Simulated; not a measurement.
# H_i (bond centre, by F) (0) in a 54-atom cell of KF (Fm-3m)

Aim: the structure, spin and electronic states of H_i (bond centre, by F) in KF (Fm-3m) with charge 0. The model is a cell of 54 host atoms with 1 H put in.

Calculated with an electronic-structure code; plane-wave PAW DFT, PBEsol; relaxation and single points of a defect supercell.

### Step 1. The structure

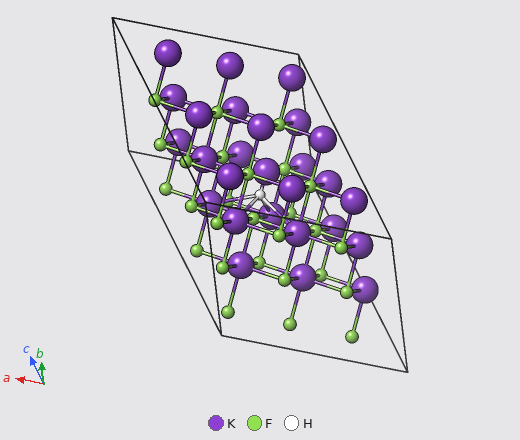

The starting structure, seen from a free direction (potassium purple, fluorine green, hydrogen white).

The cell holds 55 atoms: 27 K, 27 F and 1 H. Its edges and angles: a = 11.262 Å, b = 11.262 Å, c = 11.262 Å, α = 60.0°, β = 60.0°, γ = 60.0°. It derives from KF (space group Fm-3m). Nearest the centre at fractional (0.417, 0.583, 0.583): H55 at 0.00 Å, F28 at 1.33 Å, K35 at 1.33 Å, K29 at 2.97 Å, K33 at 2.97 Å, K47 at 2.97 Å, K51 at 2.97 Å, F16 at 2.97 Å.

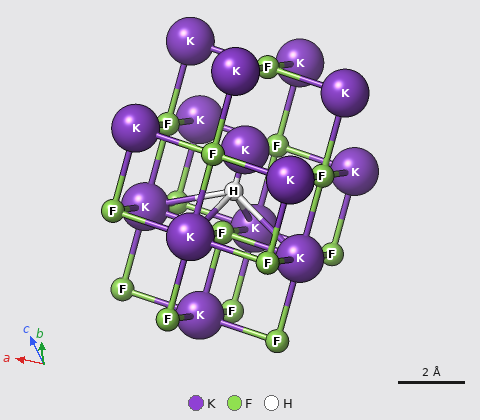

The atoms within 5 Å of the centre.

Screening for the image-charge correction: ε∞ = 2.02, ε0 = 6.21, from a response run on this crystal (DFPT, PBEsol) at that run's own cell.

The cell's shortest repeat is 11.3 Å.

The run is spin-polarised, with the moment locked to 1 μB.

### Step 2. Relaxing the atoms, PBEsol

Random displacements of about 0.05 Å break the site symmetry at the start, so that the relaxation can reach a distorted minimum if there is one. Forces are taken at one point at (¼, ¼, ¼). The electron count is odd, so at least one spin is unpaired; this run locks the moment at 1 μB.

q0_M1.relax/input.yaml reads:

```yaml
crystal:
  lattice:
    - [0.0, 7.9632402, 7.9632402]
    - [7.9632402, 0.0, 7.9632402]
    - [7.9632402, 7.9632402, 0.0]
  atoms:
    - { symbol: K, position: [0.0, 0.0, 0.0] }
    - { symbol: F, position: [0.16666667, 0.16666667, 0.16666667] }
    - { symbol: K, position: [0.0, 0.0, 0.33333333] }
    - { symbol: F, position: [0.16666667, 0.16666667, 0.5] }
    - { symbol: K, position: [0.0, 0.0, 0.66666667] }
    - { symbol: F, position: [0.16666667, 0.16666667, 0.83333333] }
    - { symbol: K, position: [0.0, 0.33333333, 0.0] }
    - { symbol: F, position: [0.16666667, 0.5, 0.16666667] }
    - { symbol: K, position: [0.0, 0.33333333, 0.33333333] }
    - { symbol: F, position: [0.16666667, 0.5, 0.5] }
    - { symbol: K, position: [0.0, 0.33333333, 0.66666667] }
    - { symbol: F, position: [0.16666667, 0.5, 0.83333333] }
    - { symbol: K, position: [0.0, 0.66666667, 0.0] }
    - { symbol: F, position: [0.16666667, 0.83333333, 0.16666667] }
    - { symbol: K, position: [0.0, 0.66666667, 0.33333333] }
    - { symbol: F, position: [0.16666667, 0.83333333, 0.5] }
    - { symbol: K, position: [0.0, 0.66666667, 0.66666667] }
    - { symbol: F, position: [0.16666667, 0.83333333, 0.83333333] }
    - { symbol: K, position: [0.33333333, 0.0, 0.0] }
    - { symbol: F, position: [0.5, 0.16666667, 0.16666667] }
    - { symbol: K, position: [0.33333333, 0.0, 0.33333333] }
    - { symbol: F, position: [0.5, 0.16666667, 0.5] }
    - { symbol: K, position: [0.33333333, 0.0, 0.66666667] }
    - { symbol: F, position: [0.5, 0.16666667, 0.83333333] }
    - { symbol: K, position: [0.33333333, 0.33333333, 0.0] }
    - { symbol: F, position: [0.5, 0.5, 0.16666667] }
    - { symbol: K, position: [0.33333333, 0.33333333, 0.33333333] }
    - { symbol: F, position: [0.5, 0.5, 0.5] }
    - { symbol: K, position: [0.33333333, 0.33333333, 0.66666667] }
    - { symbol: F, position: [0.5, 0.5, 0.83333333] }
    - { symbol: K, position: [0.33333333, 0.66666667, 0.0] }
    - { symbol: F, position: [0.5, 0.83333333, 0.16666667] }
    - { symbol: K, position: [0.33333333, 0.66666667, 0.33333333] }
    - { symbol: F, position: [0.5, 0.83333333, 0.5] }
    - { symbol: K, position: [0.33333333, 0.66666667, 0.66666667] }
    - { symbol: F, position: [0.5, 0.83333333, 0.83333333] }
    - { symbol: K, position: [0.66666667, 0.0, 0.0] }
    - { symbol: F, position: [0.83333333, 0.16666667, 0.16666667] }
    - { symbol: K, position: [0.66666667, 0.0, 0.33333333] }
    - { symbol: F, position: [0.83333333, 0.16666667, 0.5] }
    - { symbol: K, position: [0.66666667, 0.0, 0.66666667] }
    - { symbol: F, position: [0.83333333, 0.16666667, 0.83333333] }
    - { symbol: K, position: [0.66666667, 0.33333333, 0.0] }
    - { symbol: F, position: [0.83333333, 0.5, 0.16666667] }
    - { symbol: K, position: [0.66666667, 0.33333333, 0.33333333] }
    - { symbol: F, position: [0.83333333, 0.5, 0.5] }
    - { symbol: K, position: [0.66666667, 0.33333333, 0.66666667] }
    - { symbol: F, position: [0.83333333, 0.5, 0.83333333] }
    - { symbol: K, position: [0.66666667, 0.66666667, 0.0] }
    - { symbol: F, position: [0.83333333, 0.83333333, 0.16666667] }
    - { symbol: K, position: [0.66666667, 0.66666667, 0.33333333] }
    - { symbol: F, position: [0.83333333, 0.83333333, 0.5] }
    - { symbol: K, position: [0.66666667, 0.66666667, 0.66666667] }
    - { symbol: F, position: [0.83333333, 0.83333333, 0.83333333] }
    - { symbol: H, position: [0.416667, 0.583333, 0.583333] }
  host:
    repeats: [3, 3, 3]
    atoms:
      - { symbol: K, position: [0.0, 0.0, 0.0] }
      - { symbol: F, position: [0.5, 0.5, 0.5] }
basis:
  ecutwfc: 420
  xc_grid: 2
hamiltonian:
  xc: pbesol
  pseudopotentials: { kind: paw, paw: { folder: soft_1 }, xc_functional: pbe }
kpoints:
  mp_grid: { grid: [1, 1, 1], shift: [0.25, 0.25, 0.25] }
magnetization:
  spin_polarized: true
  initial_magnetization: 1
  spin_locking: { lock_magnetization: hard }
scf:
  occupations: { method: fixed }
  max_iter: 60
output:
  forces: true
  charged_corrections:
    epsilon: 2.02
    static_epsilon: 6.21
    defect_position: [0.416667, 0.583333, 0.583333]
relax:
  f_tol: 0.02
  max_steps: 80
  random_displacement: { amplitude: 0.05, seed: 2665 }
checkpoint:
  write: "../q0_M1.relax.run"
  compress: false
  write_wavefunctions: true
  write_every: 100000
```

The run is started by

```bash
dft run input.yaml --threads 4 --pin off --max-ram 7536MiB --backend cpu --events-out ev --progress --plain --runs-dir out
```

Numbers of over 12 decimals in the logs are rounded to 6 here.

What it wrote:

```text
[... repeated set-up lines and file paths are left out, and long positions are rounded to six places ...]
Engine: dft, x86_64-unknown-linux-gnu
Pseudopotentials: kind: paw
Pseudopotential: K, paw, valence charge 9, recommended cutoff 420 eV (normal), soft_1/K.paw
Pseudopotential: F, paw, valence charge 7, recommended cutoff 420 eV (normal), soft_1/F.paw
Pseudopotential: H, paw, valence charge 1, recommended cutoff 420 eV (normal), soft_1/H.paw
Functional definition: PBEsol
  exchange = pbesol_x
  correlation = pbesol_c
Crystal: 55 atoms, lattice volume = 1009.949 Å³
Basis set: ecut = 420 eV, 19795 PW (Γ), exchange–correlation on 160×160×160 points (8 copies of the dense FFT grid, shifted against one another)
Bands: 272, of which v1, the nominal top of the filled ones, is band 217 counted from 1 (216 counted from 0)
Symmetry: 1 space group operations
k-points: 1
Non-local potential: K, projectors of the file, l = 0: 3, l = 1: 2, l = 2: 2
Non-local potential: F, projectors of the file, l = 0: 2, l = 1: 2, l = 2: 1
Non-local potential: H, projectors of the file, l = 0: 2, l = 1: 1
PAW form: soft (Blöchl's): semilocal exchange-correlation on the pseudo side does not see the compensation charge
PAW frozen core: K, regenerated for the run's functional, and the local potential with it (the file was generated under x = pbe(κ = 0.804, μ = 0.219515), c = pbe(β = 0.066725))
PAW frozen core: F, regenerated for the run's functional, and the local potential with it (the file was generated under x = pbe(κ = 0.804, μ = 0.219515), c = pbe(β = 0.066725))
PAW one-centre angular grid: K, 110 points (default); XC on 64 Gauss nodes
PAW one-centre angular grid: F, 110 points (default); XC on 64 Gauss nodes
PAW one-centre angular grid: H, 110 points (default); XC on 64 Gauss nodes
Initial density: superposition of atomic densities (chi_scale 0.1, normalization cell, long waves kept (reshape's long-wave potential 0.06 eV rms))
Starting moments: Σ|m| = 1 μB on 55 of 55 sites
Initial wavefunctions: pseudopotential atomic-orbital guess
Functional: x = pbesol(κ = 0.804, μ = 0.123457), c = pbesol(β = 0.046)
SCF iter   1: F=—  HF=-62717.406207 eV  |F-HF|=—  |Δ(HF+E_count)|=         —  Δρ=1.07e-1 (↑1.07e-1 ↓1.07e-1)  dr2=4.01e2  dr2_m=8.11e-3  M=1.000 μB ∫|m|=1.001 μB  β_m=0.30  ethr=3.10e-3  ⟨swp⟩=6.0  Hψ=1748  notcnv=0  defer=108
preconditioner: auto → Resta (q_TF=auto, 2.369 Å⁻¹)  ε∞=3.2  [insulator: Δε(μ)=0.951 eV  Ē_g=15.226 eV  n_scr=258 (ndim 8)  ℏωp=22.7 eV  f_vac=0.000  ε∞_Penn≈3.2]
spin=Collinear: Resta preconditioning applied to the charge; magnetization (m = ρ↑ − ρ↓) channel mixes plain (no charge-response kernel on spin).
SCF iter   2: F=—  HF=-62631.443193 eV  |F-HF|=—  |Δ(HF+E_count)|=    8.60e1  Δρ=2.06e-2 (↑2.06e-2 ↓2.00e-2)  dr2=2.27e1  dr2_m=1.62e-1  M=1.000 μB ∫|m|=1.011 μB  β_m=0.32  ethr=3.10e-3  ⟨swp⟩=4.0  Hψ=1216  notcnv=0  defer=106
SCF iter   3: F=—  HF=-62626.508315 eV  |F-HF|=—  |Δ(HF+E_count)|=    4.93e0  Δρ=1.26e-2 (↑1.26e-2 ↓1.26e-2)  dr2=8.00e0  dr2_m=6.81e-2  M=1.000 μB ∫|m|=1.012 μB  β_m=0.59  ethr=3.10e-3  ⟨swp⟩=3.0  Hψ=1028  notcnv=0  defer=99
SCF iter   4: F=—  HF=-62624.825005 eV  |F-HF|=—  |Δ(HF+E_count)|=    1.68e0  Δρ=5.84e-3 (↑5.84e-3 ↓4.86e-3)  dr2=7.51e-1  dr2_m=2.04e-2  M=1.000 μB ∫|m|=1.030 μB  β_m=0.62  ethr=1.85e-3  ⟨swp⟩=2.5  Hψ=957  notcnv=0  defer=107
SCF iter   5: F=—  HF=-62624.886108 eV  |F-HF|=—  |Δ(HF+E_count)|=   6.11e-2  Δρ=2.33e-3 (↑2.31e-3 ↓2.33e-3)  dr2=1.55e-1  dr2_m=1.36e-4  M=1.000 μB ∫|m|=1.031 μB  β_m=0.65  ethr=1.73e-4  ⟨swp⟩=3.5  Hψ=1050  notcnv=0  defer=107
SCF iter   6: F=—  HF=-62624.953266 eV  |F-HF|=—  |Δ(HF+E_count)|=   6.72e-2  Δρ=4.74e-4 (↑4.74e-4 ↓4.37e-4)  dr2=1.07e-2  dr2_m=6.29e-5  M=1.000 μB ∫|m|=1.033 μB  β_m=0.82  ethr=3.58e-5  ⟨swp⟩=2.5  Hψ=964  notcnv=0  defer=107
SCF iter   7: F=—  HF=-62624.973124 eV  |F-HF|=—  |Δ(HF+E_count)|=   1.99e-2  Δρ=2.45e-4 (↑2.45e-4 ↓2.36e-4)  dr2=1.90e-3  dr2_m=9.01e-6  M=1.000 μB ∫|m|=1.033 μB  β_m=0.73  ethr=2.46e-6  ⟨swp⟩=3.5  Hψ=889  notcnv=0  defer=107
SCF iter   8: F=—  HF=-62624.974958 eV  |F-HF|=—  |Δ(HF+E_count)|=   1.83e-3  Δρ=1.08e-4 (↑1.08e-4 ↓1.05e-4)  dr2=4.12e-4  dr2_m=4.27e-7  M=1.000 μB ∫|m|=1.033 μB  β_m=0.67  ethr=4.38e-7  ⟨swp⟩=2.0  Hψ=921  notcnv=0  defer=107
SCF iter   9: F=—  HF=-62624.975167 eV  |F-HF|=—  |Δ(HF+E_count)|=   2.09e-4  Δρ=2.84e-5 (↑2.84e-5 ↓2.69e-5)  dr2=2.64e-5  dr2_m=4.37e-7  M=1.000 μB ∫|m|=1.032 μB  β_m=0.83  ethr=9.52e-8  ⟨swp⟩=2.0  Hψ=827  notcnv=0  defer=107
SCF iter  10: F=-62624.975209 eV  HF=-62624.975209 eV  |F-HF|=3.85e-8  |Δ(HF+E_count)|=   4.21e-5  Δρ=8.37e-6 (↑8.37e-6 ↓7.20e-6)  dr2=1.59e-6  dr2_m=5.58e-8  M=1.000 μB ∫|m|=1.032 μB  ethr=2.31e-9  ⟨swp⟩=4.0  Hψ=1549  notcnv=0
SCF 1 converged in 10 iterations: F = -62624.975209 eV  dr2 = 1.59e-6
  greatest PAW one-centre occupation: 0.989 electrons in one spin orbital (limit 2), on the K atom at site 34 (counted from 0), in its partial waves of l = 0
relax step   1: F+E_penalty+E_count = -62624.97520868 eV  Δ(F+E_penalty+E_count) = +0.000e0 eV  max|allowed force component| = 9.852e0 eV/Å  Δτ_max = 0.0000 Å  (10 SCF iters, dr2 threshold 1.00e-5 eV, accepted)
[... the SCF cycles and remarks between the steps are left out from here to the last step ...]
relax step   2: F+E_penalty+E_count = -62626.73561218 eV  Δ(F+E_penalty+E_count) = -1.760e0 eV  max|allowed force component| = 5.496e0 eV/Å  Δτ_max = 0.1905 Å  (7 SCF iters, dr2 threshold 1.00e-4 eV, accepted)
relax step   3: F+E_penalty+E_count = -62628.13497595 eV  Δ(F+E_penalty+E_count) = -1.399e0 eV  max|allowed force component| = 1.742e0 eV/Å  Δτ_max = 0.1948 Å  (6 SCF iters, dr2 threshold 1.00e-4 eV, accepted)
relax step   4: F+E_penalty+E_count = -62628.59950885 eV  Δ(F+E_penalty+E_count) = -4.645e-1 eV  max|allowed force component| = 4.403e-1 eV/Å  Δτ_max = 0.1949 Å  (6 SCF iters, dr2 threshold 1.00e-4 eV, accepted)
relax step   5: F+E_penalty+E_count = -62628.67750325 eV  Δ(F+E_penalty+E_count) = -7.799e-2 eV  max|allowed force component| = 1.675e-1 eV/Å  Δτ_max = 0.1352 Å  (7 SCF iters, dr2 threshold 1.24e-5 eV, accepted)
relax step   6: F+E_penalty+E_count = -62628.71686869 eV  Δ(F+E_penalty+E_count) = -3.937e-2 eV  max|allowed force component| = 9.116e-2 eV/Å  Δτ_max = 0.2000 Å  (8 SCF iters, dr2 threshold 1.79e-6 eV, accepted)
relax step   7: F+E_penalty+E_count = -62628.74484579 eV  Δ(F+E_penalty+E_count) = -2.798e-2 eV  max|allowed force component| = 9.439e-2 eV/Å  Δτ_max = 0.2000 Å  (8 SCF iters, dr2 threshold 1.20e-6 eV, accepted)
relax step   8: F+E_penalty+E_count = -62628.75684050 eV  Δ(F+E_penalty+E_count) = -1.199e-2 eV  max|allowed force component| = 1.235e-1 eV/Å  Δτ_max = 0.1221 Å  (7 SCF iters, dr2 threshold 2.64e-6 eV, accepted)
relax step   9: F+E_penalty+E_count = -62628.79814766 eV  Δ(F+E_penalty+E_count) = -4.131e-2 eV  max|allowed force component| = 8.542e-2 eV/Å  Δτ_max = 0.2000 Å  (7 SCF iters, dr2 threshold 1.52e-5 eV, accepted)
relax step  10: F+E_penalty+E_count = -62628.83686924 eV  Δ(F+E_penalty+E_count) = -3.872e-2 eV  max|allowed force component| = 7.794e-2 eV/Å  Δτ_max = 0.1963 Å  (7 SCF iters, dr2 threshold 3.49e-6 eV, accepted)
relax step  11: F+E_penalty+E_count = -62628.86480618 eV  Δ(F+E_penalty+E_count) = -2.794e-2 eV  max|allowed force component| = 5.216e-2 eV/Å  Δτ_max = 0.1950 Å  (8 SCF iters, dr2 threshold 2.91e-6 eV, accepted)
relax step  12: F+E_penalty+E_count = -62628.88456946 eV  Δ(F+E_penalty+E_count) = -1.976e-2 eV  max|allowed force component| = 5.473e-2 eV/Å  Δτ_max = 0.2000 Å  (8 SCF iters, dr2 threshold 1.22e-6 eV, accepted)
relax step  13: F+E_penalty+E_count = -62628.90170171 eV  Δ(F+E_penalty+E_count) = -1.713e-2 eV  max|allowed force component| = 4.288e-2 eV/Å  Δτ_max = 0.2000 Å  (8 SCF iters, dr2 threshold 1.34e-6 eV, accepted)
relax step  14: F+E_penalty+E_count = -62628.91296039 eV  Δ(F+E_penalty+E_count) = -1.126e-2 eV  max|allowed force component| = 6.459e-2 eV/Å  Δτ_max = 0.1983 Å  (8 SCF iters, dr2 threshold 1.13e-6 eV, accepted)
relax step  15: F+E_penalty+E_count = -62628.91338369 eV  Δ(F+E_penalty+E_count) = -4.233e-4 eV  max|allowed force component| = 6.798e-2 eV/Å  Δτ_max = 0.1950 Å  (8 SCF iters, dr2 threshold 2.56e-6 eV, accepted)
relax step  16: F+E_penalty+E_count = -62628.91943322 eV  Δ(F+E_penalty+E_count) = -6.050e-3 eV  max|allowed force component| = 5.349e-3 eV/Å  Δτ_max = 0.0767 Å  (7 SCF iters, dr2 threshold 4.62e-6 eV, accepted)
iter 1 solved again at ethr=8.05e-11 eV; its pass at ethr=3.10e-3 eV (dr2=3.49e-7 eV) is discarded
SCF iter   1: F=—  HF=-62628.919433 eV  |F-HF|=—  |Δ(HF+E_count)|=         —  Δρ=4.04e-6 (↑3.00e-6 ↓4.04e-6)  dr2=3.48e-7  dr2_m=2.89e-8  M=1.000 μB ∫|m|=1.038 μB  β_m=0.30  ethr=8.05e-11  ⟨swp⟩=1.0  Hψ=1320  notcnv=0  defer=100
SCF iter   2: F=—  HF=-62628.919433 eV  |F-HF|=—  |Δ(HF+E_count)|=   3.55e-8  Δρ=2.15e-6 (↑2.04e-6 ↓2.15e-6)  dr2=1.32e-7  dr2_m=1.67e-8  M=1.000 μB ∫|m|=1.038 μB  β_m=0.47  ethr=8.04e-11  ⟨swp⟩=2.0  Hψ=774  notcnv=0  defer=100
iter 3 did not close the SCF: its close was put off for a magnetic moment that had not settled (scf_convergence_deferred on its scf_iter line)
SCF iter   3: F=-62628.919433 eV  HF=-62628.919433 eV  |F-HF|=2.14e-8  |Δ(HF+E_count)|=   8.81e-8  Δρ=1.08e-6 (↑1.07e-6 ↓1.08e-6)  dr2=4.08e-8  dr2_m=4.50e-9  M=1.000 μB ∫|m|=1.038 μB  β_m=0.64  ethr=2.31e-11  ⟨swp⟩=3.0  Hψ=1146  notcnv=0
SCF iter   4: F=-62628.919433 eV  HF=-62628.919433 eV  |F-HF|=6.18e-10  |Δ(HF+E_count)|=   3.32e-8  Δρ=1.51e-7 (↑1.18e-7 ↓1.51e-7)  dr2=3.98e-10  dr2_m=4.19e-11  M=1.000 μB ∫|m|=1.038 μB  ethr=9.41e-12  ⟨swp⟩=1.0  Hψ=1475  notcnv=0
SCF 17 converged in 4 iterations: F = -62628.919433 eV  dr2 = 3.98e-10
relax step  17: F+E_penalty+E_count = -62628.91943338 eV  Δ(F+E_penalty+E_count) = -1.627e-7 eV  max|allowed force component| = 5.265e-3 eV/Å  Δτ_max = 0.0000 Å  (4 SCF iters, accepted)
NSCF: frozen V_eff on 1 k-points
the band table was solved once a step of the walk had ended and its energy, with any forces and stress, was formed, with the checks that follow a solve (2333 applications of the Hamiltonian). They found nothing against the state; [...]
SCF converged after 4 iterations
Magnetization: 1.0000 μB (217.0000 up, 216.0000 down)
Absolute magnetization: 1.0382 μB (∫|ρ↑−ρ↓|, with the PAW one-centre terms)
Spin contamination: 0.0016 ħ² per cell (⟨S²⟩ above its minimum at these occupations)
Per-site moments (μB) at R_I (Å): [(1.5968952754683745e-5, 1.090399), (0.000166914, 1.079231), (1.1771250409672437e-5, 1.089993), [... 52 left out ...]
Free energy (F): -62628.919433 eV
Harris-Foulkes:  -62628.919433 eV  (|F-HF|=6.18e-10)
Internal energy: -62628.919433 eV  (E = F + TS)
E sigma→0 (E₀):  -62628.919433 eV
Fermi energy:    3.097262 (↑ 3.097262, ↓ 1.480016) eV
--- Per-component energies (eV) ---
  E_band       = -3319.629599
  E_kinetic    = 12249.629494
  E_local      = -29791.936071  (includes V_loc(G=0)·N_el)
  E_nonlocal   = 2724.790433
  E_hartree    = 10692.534355
  E_xc         = -5699.809511
  E_vxc        = -7129.019627  (∫ρ·V_xc dr)
  E_paw        = -25916.375889  (= ΣΔE_a)
  E_vpaw       = -2758.179303  (= ΣTr[D̂ρ^β])
  E_aug_tail   = 0.017918  (compensation charges beyond the density's cutoff)
  E_ewald      = -26891.829017
  E_core_change = 4.058855  (= ΣΔE_core)
  E_smearing   = -0.000000  (= −TS)
  E_closure    = -0.000000  (closes the sum)
  Σ components = -62628.919433   (vs F -62628.919433, Δ=0.00e0)
--- Forces (eV/Å), atoms counted from 1 ---
  atom   1  K      0.00000029     0.00011512    -0.00011346
  atom   2  F      0.00026475     0.00057014     0.00051413
  [... 9 atoms left out ...]
  atom  12  F      0.00168156    -0.00117261    -0.00111765
  [... 15 atoms left out ...]
  atom  28  F     -0.00230592    -0.00142899     0.00081701
  atom  29  K     -0.00091714    -0.00085248    -0.00151972
  atom  30  F      0.00199532     0.00149363     0.00129283
  [... 2 atoms left out ...]
  atom  33  K      0.00011830     0.00106437    -0.00051989
  atom  34  F      0.00023841     0.00006611    -0.00038399
  atom  35  K      0.00328696    -0.00052089     0.00030104
  [... 11 atoms left out ...]
  atom  47  K     -0.00101207     0.00224290     0.00070590
  [... 3 atoms left out ...]
  atom  51  K      0.00003137     0.00049538    -0.00111745
  [... 3 atoms left out ...]
  atom  55  H     -0.00371845    -0.00490170     0.00526562
  max |Σ_I F_I| component: 7.38e-6 eV/Å
--- Band table (eV) ---
  k-point 0 ↑: bands = ["-24.3929", "-24.3491", "-24.3311", "-24.3308", [... 264 left out ...] "12.0509", "12.0511", "12.2403", "12.2405"]
  k-point 0 ↓: bands = ["-24.3914", "-24.3483", "-24.3301", "-24.3299", [... 264 left out ...] "12.0561", "12.0562", "12.2672", "12.2675"]
--- Relaxed structure (17 steps of the walk, 17 accepted, 0 SCFs on fresh bases) ---
  F+E_penalty+E_count = -62628.91943338 eV   max|allowed force component| = 5.265e-3 eV/Å
  atoms:
    - { symbol: K, position: [-0.000363, 0.002373, -0.002488] }
    - { symbol: F, position: [0.165440, 0.168190, 0.165309] }
    [... 9 atoms left out ...]
    - { symbol: F, position: [0.162425, 0.503809, 0.831768] }
    [... 15 atoms left out ...]
    - { symbol: F, position: [0.501217, 0.504067, 0.492712] }
    - { symbol: K, position: [0.330019, 0.332801, 0.660326] }
    - { symbol: F, position: [0.501156, 0.503818, 0.831757] }
    [... 2 atoms left out ...]
    - { symbol: K, position: [0.333022, 0.669512, 0.329892] }
    - { symbol: F, position: [0.500246, 0.837358, 0.495986] }
    - { symbol: K, position: [0.330171, 0.678568, 0.660265] }
    [... 11 atoms left out ...]
    - { symbol: K, position: [0.675944, 0.332850, 0.660314] }
    [... 3 atoms left out ...]
    - { symbol: K, position: [0.666753, 0.669527, 0.329873] }
    [... 3 atoms left out ...]
    - { symbol: H, position: [0.415996, 0.418482, 0.748569] }
```

Run time: 7.3 min. Hardware: 4 threads of Intel Xeon Platinum 8259CL at 2.50GHz (Skylake/Cascade Lake), shared host; peak memory 3.1 GiB.

[end of part 1 of 2]

[Logs are printed without paths, hosts, clocks, repeated set-up lines and the standing remarks that a program may print on its own settings, such as how far it seeks lower states.]

[Hosts, paths, dates, database ids (printed as entryN), source tags and the programs' standing remarks are cut or masked in the printed files.]

[A defect's name tells the site on which it was built; relaxed atoms can leave that site.]

[For some hosts the program warned that the k-mesh of the response run may be too coarse for force constants and the static dielectric constant; such warnings are not shown here.]
